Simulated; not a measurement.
**Charge state +2 of Ga_i (6-fold void) in AlGaN2 (P3m1)**

Aim: the structure, spin and electronic states of Ga_i (6-fold void) in AlGaN2 (P3m1) with charge +2. The model is a cell of 72 host atoms with 1 Ga put in.

Method: plane-wave PAW DFT, PBEsol; relaxation and single points of a defect supercell at fixed charge in a uniform background.

### Step 1. Set-up

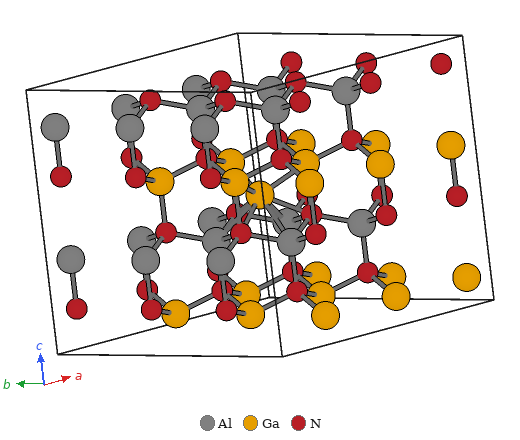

The cell as given, from a free direction (aluminium grey, gallium orange, nitrogen red). Bonds to atoms that aren't drawn are left out.

The cell holds 73 atoms: 18 Al, 19 Ga and 36 N. Its edges and angles: a = 9.440 Å, b = 9.440 Å, c = 10.193 Å, α = 90.0°, β = 90.0°, γ = 120.0°. It derives from AlGaN2 (space group P3m1). Nearest the centre at fractional (0.111, 0.222, 0.152): Ga73 at 0.00 Å, N51 at 2.06 Å, N3 at 2.06 Å, N11 at 2.06 Å, Ga50 at 2.07 Å, Ga2 at 2.07 Å, Ga10 at 2.07 Å, Al5 at 2.39 Å. The cell carries charge +2.

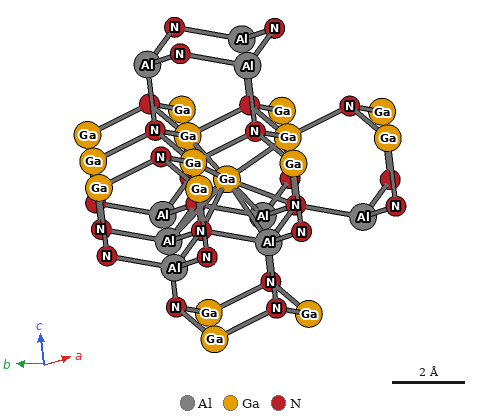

The atoms within 5 Å of the centre.

Coordinates:

```xyz
73
Lattice="9.4401 0.0000 0.0000 -4.7200 8.1753 0.0000 0.0000 0.0000 10.1926" Properties=species:S:1:pos:R:3 pbc="T T T"
Al    0.0000    0.0000    5.0939
Ga    1.5733    0.9084    2.5339
N     1.5733    0.9084    0.5736
N     0.0000    0.0000    3.1959
Al    0.0000    0.0000   10.1902
Ga    1.5733    0.9084    7.6302
N     1.5733    0.9084    5.6700
N     0.0000    0.0000    8.2923
Al   -1.5733    2.7251    5.0939
Ga    0.0000    3.6335    2.5339
N     0.0000    3.6335    0.5736
N    -1.5733    2.7251    3.1959
Al   -1.5733    2.7251   10.1902
Ga    0.0000    3.6335    7.6302
N     0.0000    3.6335    5.6700
N    -1.5733    2.7251    8.2923
Al   -3.1467    5.4502    5.0939
Ga   -1.5733    6.3586    2.5339
N    -1.5733    6.3586    0.5736
N    -3.1467    5.4502    3.1959
Al   -3.1467    5.4502   10.1902
Ga   -1.5733    6.3586    7.6302
N    -1.5733    6.3586    5.6700
N    -3.1467    5.4502    8.2923
Al    3.1467    0.0000    5.0939
Ga    4.7200    0.9084    2.5339
N     4.7200    0.9084    0.5736
N     3.1467    0.0000    3.1959
Al    3.1467    0.0000   10.1902
Ga    4.7200    0.9084    7.6302
N     4.7200    0.9084    5.6700
N     3.1467    0.0000    8.2923
Al    1.5733    2.7251    5.0939
Ga    3.1467    3.6335    2.5339
N     3.1467    3.6335    0.5736
N     1.5733    2.7251    3.1959
Al    1.5733    2.7251   10.1902
Ga    3.1467    3.6335    7.6302
N     3.1467    3.6335    5.6700
N     1.5733    2.7251    8.2923
Al    0.0000    5.4502    5.0939
Ga    1.5733    6.3586    2.5339
N     1.5733    6.3586    0.5736
N     0.0000    5.4502    3.1959
Al    0.0000    5.4502   10.1902
Ga    1.5733    6.3586    7.6302
N     1.5733    6.3586    5.6700
N     0.0000    5.4502    8.2923
Al    6.2934    0.0000    5.0939
Ga    7.8667    0.9084    2.5339
N     7.8667    0.9084    0.5736
N     6.2934    0.0000    3.1959
Al    6.2934    0.0000   10.1902
Ga    7.8667    0.9084    7.6302
N     7.8667    0.9084    5.6700
N     6.2934    0.0000    8.2923
Al    4.7200    2.7251    5.0939
Ga    6.2934    3.6335    2.5339
N     6.2934    3.6335    0.5736
N     4.7200    2.7251    3.1959
Al    4.7200    2.7251   10.1902
Ga    6.2934    3.6335    7.6302
N     6.2934    3.6335    5.6700
N     4.7200    2.7251    8.2923
Al    3.1467    5.4502    5.0939
Ga    4.7200    6.3586    2.5339
N     4.7200    6.3586    0.5736
N     3.1467    5.4502    3.1959
Al    3.1467    5.4502   10.1902
Ga    4.7200    6.3586    7.6302
N     4.7200    6.3586    5.6700
N     3.1467    5.4502    8.2923
Ga    0.0000    1.8167    1.5518
```

Screening for the image-charge correction: ε∞ = (5.11, 5.11, 5.28), ε0 = (9.11, 9.11, 10.27), from a response run on this crystal (DFPT, PBEsol) at that run's own cell.

The cell's shortest repeat is 9.4 Å.

The total moment is held at 1 μB.

### Step 2. Geometry, PBEsol

Each atom starts 0.05 Å or so off its site in a random direction: a symmetric start keeps its symmetry, and would miss off-centre moves and Jahn–Teller distortions. Forces are taken at one point at (¼, ¼, ¼). The cell holds 2 electrons fewer than the neutral one, with a uniform background that keeps it neutral on the whole. The electron count is odd, so at least one spin is unpaired; this run locks the moment at 1 μB.

qp2_M1.relax/input.yaml reads:

```yaml
crystal:
  lattice:
    - [3.14668549, 0.0, 0.0]
    - [-1.57334275, 2.72510957, 0.0]
    - [0.0, 0.0, 5.09631801]
  atoms:
    - { symbol: Al, position: [0.0, 0.0, 0.99952902] }
    - { symbol: Ga, position: [0.66666667, 0.33333333, 0.4972043] }
    - { symbol: "N", position: [0.66666667, 0.33333333, 0.11255905] }
    - { symbol: "N", position: [0.0, 0.0, 0.62710764] }
  supercell: [3, 3, 2]
  defects:
    - { interstitial: { symbol: Ga, position: [0.111111, 0.222222, 0.152244] } }
total_charge: 2
basis:
  ecutwfc: 420
  xc_grid: 2
hamiltonian:
  xc: pbesol
kpoints:
  mp_grid: { grid: [1, 1, 1], shift: [0.25, 0.25, 0.25] }
magnetization:
  spin_polarized: true
  initial_magnetization: 1
  spin_locking: { lock_magnetization: hard }
scf:
  occupations: { method: fixed }
  max_iter: 80
output:
  forces: true
  charged_corrections: { epsilon: [5.11, 5.11, 5.28], static_epsilon: [9.11, 9.11, 10.27] }
relax:
  f_tol: 0.02
  max_steps: 80
  random_displacement: { amplitude: 0.05, seed: 458 }
checkpoint:
  write: "../qp2_M1.relax.run"
  compress: false
  write_wavefunctions: true
  write_every: 100000
```

Command:

```sh
$ dft run input.yaml --threads 4 --pin off --max-ram 7536MiB --backend cpu --events-out ev --progress --plain --runs-dir out
```

Numbers of over 12 decimals in the logs are rounded to 6 here.

The program printed:

```text
[... repeated set-up lines and file paths are left out, and long positions are rounded to six places ...]
Engine: dft, aarch64-unknown-linux-gnu
Pseudopotentials: kind: paw
Pseudopotential: Al, paw, valence charge 3, recommended cutoff 420 eV (normal), Al.paw
Pseudopotential: Ga, paw, valence charge 13, recommended cutoff 420 eV (normal), Ga.paw
Pseudopotential: N, paw, valence charge 5, recommended cutoff 420 eV (normal), N.paw
Functional definition: PBEsol
  exchange = pbesol_x
  correlation = pbesol_c
Crystal: 73 atoms, lattice volume = 786.622 Å³
Basis set: ecut = 420 eV, 15335 PW (Γ), exchange–correlation on 128×128×144 points (8 copies of the dense FFT grid, shifted against one another)
Bands: 313, of which v1, the nominal top of the filled ones, is band 240 counted from 1 (239 counted from 0)
Symmetry: 1 space group operations
k-points: 1
Non-local potential: Al, projectors of the file, l = 0: 2, l = 1: 2, l = 2: 1
Non-local potential: Ga, projectors of the file, l = 0: 2, l = 1: 2, l = 2: 3, l = 3: 1
Non-local potential: N, projectors of the file, l = 0: 2, l = 1: 2, l = 2: 1
PAW form: soft (Blöchl's): semilocal exchange-correlation on the pseudo side does not see the compensation charge
PAW frozen core: Al, regenerated for the run's functional, and the local potential with it (the file was generated under x = pbe(κ = 0.804, μ = 0.219515), c = pbe(β = 0.066725))
PAW frozen core: Ga, regenerated for the run's functional, and the local potential with it (the file was generated under x = pbe(κ = 0.804, μ = 0.219515), c = pbe(β = 0.066725))
PAW frozen core: N, regenerated for the run's functional, and the local potential with it (the file was generated under x = pbe(κ = 0.804, μ = 0.219515), c = pbe(β = 0.066725))
PAW one-centre angular grid: Al, 110 points (default); XC on 64 Gauss nodes
PAW one-centre angular grid: Ga, 590 points (default); XC on 64 Gauss nodes
PAW one-centre angular grid: N, 110 points (default); XC on 64 Gauss nodes
Initial density: superposition of atomic densities (chi_scale 0.1, normalization cell, long waves kept (reshape's long-wave potential 0.32 eV rms))
Starting moments: Σ|m| = 1 μB on 73 of 73 sites
Initial wavefunctions: pseudopotential atomic-orbital guess
Functional: x = pbesol(κ = 0.804, μ = 0.123457), c = pbesol(β = 0.046)
SCF iter   1: F=—  HF=-94307.183531 eV  |F-HF|=—  |Δ(HF+E_count)|=         —  Δρ=5.99e-2 (↑5.95e-2 ↓5.99e-2)  dr2=1.14e2  dr2_m=1.21e-1  M=1.000 μB ∫|m|=1.064 μB  β_m=0.30  ethr=3.10e-3  ⟨swp⟩=4.0  Hψ=2056  notcnv=0  defer=140
preconditioner: auto → Resta (q_TF=auto, 2.512 Å⁻¹)  ε∞=4.0  [insulator: Δε(μ)=1.216 eV  Ē_g=16.828 eV  n_scr=212 (ndim 8)  ℏωp=29.0 eV  f_vac=0.000  ε∞_Penn≈4.0]
spin=Collinear: Resta preconditioning applied to the charge; magnetization (m = ρ↑ − ρ↓) channel mixes plain (no charge-response kernel on spin).
SCF iter   2: F=—  HF=-94282.043223 eV  |F-HF|=—  |Δ(HF+E_count)|=    2.51e1  Δρ=3.36e-2 (↑3.31e-2 ↓3.36e-2)  dr2=3.43e1  dr2_m=5.96e-2  M=1.000 μB ∫|m|=1.072 μB  β_m=0.46  ethr=3.10e-3  ⟨swp⟩=3.0  Hψ=1079  notcnv=0  defer=141
SCF iter   3: F=—  HF=-94271.537189 eV  |F-HF|=—  |Δ(HF+E_count)|=    1.05e1  Δρ=1.16e-2 (↑1.14e-2 ↓1.16e-2)  dr2=2.99e0  dr2_m=8.26e-3  M=1.000 μB ∫|m|=1.104 μB  β_m=0.67  ethr=3.10e-3  ⟨swp⟩=3.0  Hψ=971  notcnv=0  defer=140
SCF iter   4: F=—  HF=-94270.737075 eV  |F-HF|=—  |Δ(HF+E_count)|=   8.00e-1  Δρ=1.98e-3 (↑1.98e-3 ↓1.94e-3)  dr2=9.02e-2  dr2_m=1.50e-4  M=1.000 μB ∫|m|=1.135 μB  β_m=0.82  ethr=6.23e-4  ⟨swp⟩=4.0  Hψ=1129  notcnv=0  defer=143
SCF iter   5: F=—  HF=-94270.766734 eV  |F-HF|=—  |Δ(HF+E_count)|=   2.97e-2  Δρ=1.20e-3 (↑1.18e-3 ↓1.20e-3)  dr2=3.52e-2  dr2_m=1.03e-5  M=1.000 μB ∫|m|=1.138 μB  β_m=0.71  ethr=1.88e-5  ⟨swp⟩=3.0  Hψ=975  notcnv=0  defer=143
SCF iter   6: F=—  HF=-94270.755769 eV  |F-HF|=—  |Δ(HF+E_count)|=   1.10e-2  Δρ=2.28e-4 (↑2.24e-4 ↓2.28e-4)  dr2=1.32e-3  dr2_m=2.11e-6  M=1.000 μB ∫|m|=1.139 μB  β_m=0.72  ethr=7.36e-6  ⟨swp⟩=3.0  Hψ=975  notcnv=0  defer=143
SCF iter   7: F=—  HF=-94270.756468 eV  |F-HF|=—  |Δ(HF+E_count)|=   6.99e-4  Δρ=9.33e-5 (↑9.33e-5 ↓8.97e-5)  dr2=2.44e-4  dr2_m=2.35e-7  M=1.000 μB ∫|m|=1.139 μB  β_m=0.72  ethr=2.75e-7  ⟨swp⟩=2.0  Hψ=1109  notcnv=0  defer=143
SCF iter   8: F=—  HF=-94270.756516 eV  |F-HF|=—  |Δ(HF+E_count)|=   4.76e-5  Δρ=4.07e-5 (↑4.04e-5 ↓4.07e-5)  dr2=4.64e-5  dr2_m=2.36e-8  M=1.000 μB ∫|m|=1.139 μB  β_m=0.79  ethr=5.10e-8  ⟨swp⟩=2.0  Hψ=967  notcnv=0  defer=143
SCF iter   9: F=-94270.756532 eV  HF=-94270.756533 eV  |F-HF|=8.44e-7  |Δ(HF+E_count)|=   1.72e-5  Δρ=1.47e-5 (↑1.45e-5 ↓1.47e-5)  dr2=7.52e-6  dr2_m=6.93e-9  M=1.000 μB ∫|m|=1.139 μB  ethr=2.09e-9  ⟨swp⟩=4.0  Hψ=1836  notcnv=0
SCF 1 converged in 9 iterations: F = -94270.756532 eV  dr2 = 7.52e-6
  greatest PAW one-centre occupation: 0.997 electrons in one spin orbital (limit 2), on the Ga atom at site 72 (counted from 0), in its partial waves of l = 2
relax step   1: F+E_penalty+E_count = -94270.75653194 eV  Δ(F+E_penalty+E_count) = +0.000e0 eV  max|allowed force component| = 7.162e0 eV/Å  Δτ_max = 0.0000 Å  (9 SCF iters, dr2 threshold 1.00e-5 eV, accepted)
[... the SCF cycles and remarks between the steps are left out from here to the last step ...]
relax step   2: F+E_penalty+E_count = -94275.41317850 eV  Δ(F+E_penalty+E_count) = -4.657e0 eV  max|allowed force component| = 2.058e0 eV/Å  Δτ_max = 0.1794 Å  (7 SCF iters, dr2 threshold 1.00e-4 eV, accepted)
relax step   3: F+E_penalty+E_count = -94276.57623722 eV  Δ(F+E_penalty+E_count) = -1.163e0 eV  max|allowed force component| = 1.333e0 eV/Å  Δτ_max = 0.2000 Å  (7 SCF iters, dr2 threshold 1.00e-4 eV, accepted)
relax step   4: F+E_penalty+E_count = -94276.57655368 eV  Δ(F+E_penalty+E_count) = -3.165e-4 eV  max|allowed force component| = 8.404e-1 eV/Å  Δτ_max = 0.2000 Å  (6 SCF iters, dr2 threshold 1.00e-4 eV, accepted)
relax step   5: F+E_penalty+E_count = -94276.73824982 eV  Δ(F+E_penalty+E_count) = -1.617e-1 eV  max|allowed force component| = 1.289e-1 eV/Å  Δτ_max = 0.1445 Å  (6 SCF iters, dr2 threshold 1.00e-4 eV, accepted)
relax step   6: F+E_penalty+E_count = -94276.76314940 eV  Δ(F+E_penalty+E_count) = -2.490e-2 eV  max|allowed force component| = 1.649e-1 eV/Å  Δτ_max = 0.1045 Å  (8 SCF iters, dr2 threshold 1.04e-6 eV, accepted)
relax step   7: F+E_penalty+E_count = -94276.76822082 eV  Δ(F+E_penalty+E_count) = -5.071e-3 eV  max|allowed force component| = 1.110e-1 eV/Å  Δτ_max = 0.0752 Å  (7 SCF iters, dr2 threshold 1.70e-6 eV, accepted)
relax step   8: F+E_penalty+E_count = -94276.77078722 eV  Δ(F+E_penalty+E_count) = -2.566e-3 eV  max|allowed force component| = 3.231e-2 eV/Å  Δτ_max = 0.0267 Å  (5 SCF iters, dr2 threshold 5.58e-6 eV, accepted)
SCF iter   1: F=—  HF=-94276.770636 eV  |F-HF|=—  |Δ(HF+E_count)|=         —  Δρ=2.13e-4 (↑1.95e-4 ↓2.13e-4)  dr2=4.88e-4  dr2_m=1.20e-5  M=1.000 μB ∫|m|=1.126 μB  β_m=0.30  ethr=9.96e-7  ⟨swp⟩=4.5  Hψ=1256  notcnv=0  defer=143
SCF iter   2: F=—  HF=-94276.770557 eV  |F-HF|=—  |Δ(HF+E_count)|=   7.85e-5  Δρ=1.46e-4 (↑1.34e-4 ↓1.46e-4)  dr2=2.28e-4  dr2_m=6.18e-6  M=1.000 μB ∫|m|=1.126 μB  β_m=0.61  ethr=1.02e-7  ⟨swp⟩=1.0  Hψ=642  notcnv=0  defer=140
SCF iter   3: F=—  HF=-94276.770494 eV  |F-HF|=—  |Δ(HF+E_count)|=   6.30e-5  Δρ=1.69e-5 (↑1.60e-5 ↓1.69e-5)  dr2=6.79e-6  dr2_m=1.16e-7  M=1.000 μB ∫|m|=1.126 μB  β_m=0.62  ethr=4.76e-8  ⟨swp⟩=2.0  Hψ=962  notcnv=0  defer=139
SCF iter   4: F=—  HF=-94276.771199 eV  |F-HF|=—  |Δ(HF+E_count)|=   7.05e-4  Δρ=6.42e-6 (↑6.35e-6 ↓6.42e-6)  dr2=1.23e-6  dr2_m=1.16e-8  M=1.000 μB ∫|m|=1.126 μB  β_m=0.79  ethr=1.42e-9  ⟨swp⟩=2.0  Hψ=966  notcnv=0  defer=139
SCF iter   5: F=—  HF=-94276.771199 eV  |F-HF|=—  |Δ(HF+E_count)|=   1.02e-8  Δρ=2.65e-6 (↑2.60e-6 ↓2.65e-6)  dr2=2.33e-7  dr2_m=1.02e-9  M=1.000 μB ∫|m|=1.126 μB  β_m=0.68  ethr=2.56e-10  ⟨swp⟩=2.0  Hψ=966  notcnv=0  defer=139
SCF iter   6: F=-94276.771199 eV  HF=-94276.771199 eV  |F-HF|=9.46e-10  |Δ(HF+E_count)|=   6.07e-8  Δρ=5.91e-7 (↑5.91e-7 ↓5.85e-7)  dr2=1.21e-8  dr2_m=6.24e-11  M=1.000 μB ∫|m|=1.126 μB  ethr=2.09e-11  ⟨swp⟩=3.0  Hψ=1592  notcnv=0
SCF 9 converged in 6 iterations: F = -94276.771199 eV  dr2 = 1.21e-8
relax step   9: F+E_penalty+E_count = -94276.77119933 eV  Δ(F+E_penalty+E_count) = -4.121e-4 eV  max|allowed force component| = 9.205e-3 eV/Å  Δτ_max = 0.0048 Å  (6 SCF iters, accepted)
NSCF: frozen V_eff on 1 k-points
the band table was solved once a step of the walk had ended and its energy, with any forces and stress, was formed, with the checks that follow a solve (2688 applications of the Hamiltonian). They found nothing against the state; [...]
SCF converged after 6 iterations
Stability checked in part: among states of this total moment the steps that led to this state did not find it unstable. No probe was made; neither looks for a lower state of another moment (fixed_total_moment; see scf.lower_state_search)
Magnetization: 1.0000 μB (240.0000 up, 239.0000 down)
Absolute magnetization: 1.0971 μB (∫|ρ↑−ρ↓|, with the PAW one-centre terms)
Spin contamination: 0.0014 ħ² per cell (⟨S²⟩ above its minimum at these occupations)
Per-site moments (μB) at R_I (Å): [(0.00217089, 0.772058), (0.00858674, 0.763915), (0.092122, 0.779335), [... 70 left out ...]
Free energy (F): -94276.771199 eV
Harris-Foulkes:  -94276.771199 eV  (|F-HF|=9.46e-10)
Internal energy: -94276.771199 eV  (E = F + TS)
E sigma→0 (E₀):  -94276.771199 eV
Fermi energy:    10.660375 (↑ 10.660375, ↓ 8.429128) eV
--- Per-component energies (eV) ---
  E_band       = 48.512175
  E_kinetic    = 7402.084940
  E_local      = -47990.184548  (includes V_loc(G=0)·N_el)
  E_nonlocal   = 9985.345839
  E_hartree    = 21865.375325
  E_xc         = -4169.469627
  E_vxc        = -4389.191589  (∫ρ·V_xc dr)
  E_paw        = -49711.007006  (= ΣΔE_a)
  E_vpaw       = -8690.296624  (= ΣTr[D̂ρ^β])
  E_aug_tail   = 0.001883  (compensation charges beyond the density's cutoff)
  E_ewald      = -31676.670644
  E_core_change = 17.752639  (= ΣΔE_core)
  E_smearing   = -0.000000  (= −TS)
  E_closure    = -0.000000  (closes the sum)
  E_deformation_potential = 35.999464  (in the stress; not in F)
  Σ components = -94276.771199   (vs F -94276.771199, Δ=0.00e0)
--- Forces (eV/Å), atoms counted from 1 ---
  atom   1  Al    -0.00051115     0.00046699     0.00177175
  atom   2  Ga    -0.00166545     0.00058242     0.00264716
  atom   3  N     -0.00246715     0.00154900     0.00584501
  [... 1 atom left out ...]
  atom   5  Al    -0.00068932     0.00148687    -0.00277043
  [... 4 atoms left out ...]
  atom  10  Ga    -0.00222174     0.00661138     0.00434161
  atom  11  N      0.00041822     0.00013344    -0.00079646
  [... 1 atom left out ...]
  atom  13  Al    -0.00296663     0.00139345    -0.00270846
  [... 23 atoms left out ...]
  atom  37  Al    -0.00194581    -0.00003132    -0.00097331
  [... 12 atoms left out ...]
  atom  50  Ga    -0.00338154     0.00037822     0.00257513
  atom  51  N     -0.00008432    -0.00008553    -0.00031688
  [... 21 atoms left out ...]
  atom  73  Ga     0.00920453    -0.00744484    -0.00036755
  max |Σ_I F_I| component: 2.58e-5 eV/Å
--- Charged-cell corrections in eV (Makov–Payne, q = +2.000 e, ε = [9.110, 9.110, 10.270]) ---
  F (periodic)     = -94276.771199  (uncorrected; the corrections below are reported, never added to it)
  E_corr1          = +0.938709  (monopole, q²α_M/2ε̄L, of the cell on which ε is isotropic)
  F Makov-Payne    = -94275.832491  (F + E_corr1; no measured alignment; for a localised charge, not one spread in a band: unchecked)
  no potential alignment in this run, which stands beside a crystal: run the host's input off dft write-host-input, and read the two finished runs by dft place-levels (neither reads a slab, a wire or a sheet, whose cell leaves a vacuum)
--- Band table (eV) ---
  k-point 0 ↑: bands = ["-6.9619", "-6.6919", "-6.6304", "-6.5432", [... 305 left out ...] "17.8593", "17.9130", "18.0451", "18.0968"]
  k-point 0 ↓: bands = ["-6.9028", "-6.6630", "-6.5908", "-6.5191", [... 305 left out ...] "17.8700", "17.9253", "18.0592", "18.1076"]
--- Relaxed structure (9 steps of the walk, 9 accepted, 0 SCFs on fresh bases) ---
  F+E_penalty+E_count = -94276.77119933 eV   max|allowed force component| = 9.205e-3 eV/Å
  atoms:
    - { symbol: Al, position: [-0.009529, -0.005662, 0.512290] }
    - { symbol: Ga, position: [0.221956, 0.111241, 0.313523] }
    - { symbol: N, position: [0.219688, 0.113503, 0.023212] }
    [... 1 atom left out ...]
    - { symbol: Al, position: [-0.009907, -0.019569, 0.976038] }
    [... 4 atoms left out ...]
    - { symbol: Ga, position: [0.224958, 0.455955, 0.265599] }
    - { symbol: N, position: [0.221630, 0.435141, 0.054624] }
    [... 1 atom left out ...]
    - { symbol: Al, position: [-0.005163, 0.338213, 0.991145] }
    [... 23 atoms left out ...]
    - { symbol: Al, position: [0.352611, 0.342980, 0.976009] }
    [... 12 atoms left out ...]
    - { symbol: Ga, position: [0.876923, 0.107935, 0.265622] }
    - { symbol: N, position: [0.897887, 0.111346, 0.054604] }
    [... 21 atoms left out ...]
    - { symbol: Ga, position: [0.127657, 0.205335, 0.135506] }
```

Wall time 3.8 min (4 threads of Arm Neoverse V1, shared host); peak memory 2.8 GiB; 15 min of CPU time.

The steps of the relaxation:

```csv
step,energy less that of the first step (eV),largest force component (eV/Å)
1,0.0000,7.1621
2,-4.6566,2.0578
3,-5.8197,1.3335
4,-5.8200,0.8404
5,-5.9817,0.1289
6,-6.0066,0.1649
7,-6.0117,0.1110
8,-6.0143,0.0323
9,-6.0147,0.0092
```

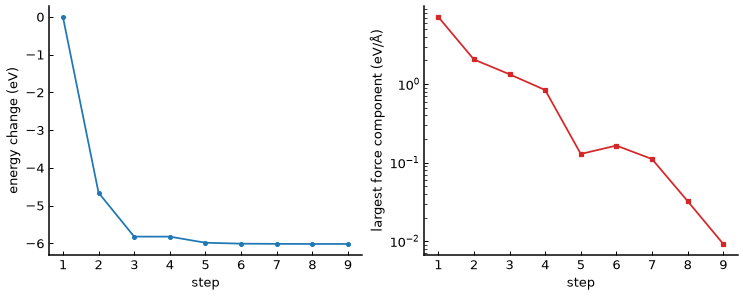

Energy and largest force along the relaxation.

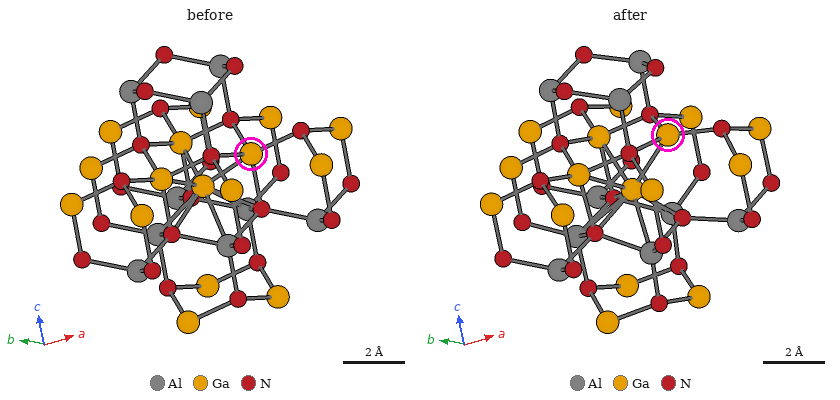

Before and after: the atoms that start within 5 Å of the centre. Ga2, which moves most, is ringed if it is among them.

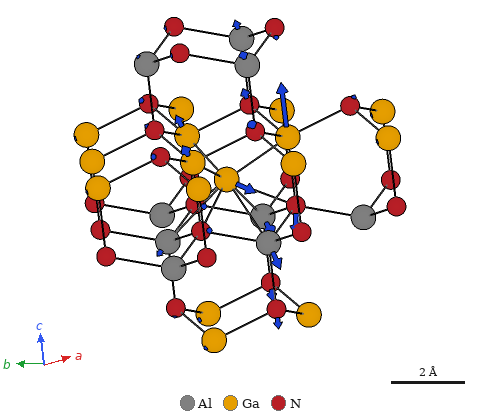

Displacements in the relaxation from the typed sites near the centre, exaggerated, the mean shift taken out; the longest in the cell stands for 0.66 Å.

The atoms that moved most (Å, from the sites as typed, ahead of the random displacement, the mean shift of all atoms taken out):

```csv
atom,dx,dy,dz,length
Ga2,-0.001,0.002,0.662,0.662
N3,-0.033,0.020,-0.337,0.339
Ga73,0.238,-0.137,-0.170,0.323
Al37,0.138,0.079,-0.242,0.290
Al5,0.001,-0.159,-0.241,0.289
Ga50,-0.096,-0.025,0.174,0.200
Ga10,-0.027,0.095,0.174,0.200
N40,0.015,0.033,-0.175,0.179
```

The largest force component ends at 0.0092 eV/Å, within the tolerance of 0.02 eV/Å. The energy fell by 6.01 eV, counted from the randomly displaced start.

Neighbours of Ga73 at the end:

```csv
atom,distance (Å)
N3,1.889
N51,2.061
N11,2.061
Ga2,2.380
Ga10,2.455
Ga50,2.456
Al5,2.466
Al37,2.466
```

(Part 1 of 2 ends here.)

[Logs are printed without paths, hosts, clocks, repeated set-up lines and the standing remarks that a program may print on its own settings, such as how far it seeks lower states.]

[Hosts, paths, dates, database ids (printed as entryN), source tags and the programs' standing remarks are cut or masked in the printed files.]

[A defect's name tells the site on which it was built; relaxed atoms can leave that site.]

[For some hosts the program warned that the k-mesh of the response run may be too coarse for force constants and the static dielectric constant; such warnings are not shown here.]
